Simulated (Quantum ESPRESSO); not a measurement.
# How the atoms of Be₂B vibrate

Be₂B in the cubic space group Fm3̄m; a = 4.503 Å. The arrows show how the atoms move in two of the vibrations at the zone centre; half a period later all arrows turn round. Modes computed with LDA in Quantum ESPRESSO by linear response (a plane-wave cutoff of 680 eV and 12 × 12 × 12 k-points), at the computed lattice constants.

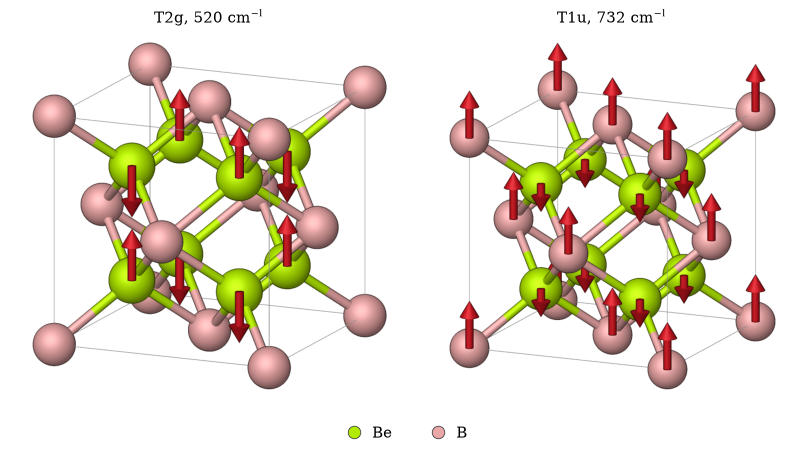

- The T2g mode at 520 cm⁻¹ is threefold, so the motion can also point elsewhere; in it the B atom stays at rest and the Be atoms move.
- The T1u mode at 732 cm⁻¹ is threefold, so the motion can also point elsewhere; in it B has 63 % of the kinetic energy.

Wall times in the study that this comes from, which may hold more runs than are used here (LDA, Be2B, 3 atoms, k-mesh 12×12×12, cutoff 50 Ry), all on 4 MPI ranks of Arm Neoverse V2, shared host:

| program | run | wall time |
| --- | --- | --- |
| Quantum ESPRESSO's pw.x | SCF | 3.3 s |
| Quantum ESPRESSO's ph.x | phonons by linear response | 45 s |

Each time is that of one step. Some steps read the files of earlier runs, which need not all be listed here.

[This study's Quantum ESPRESSO runs used version 7.5.]
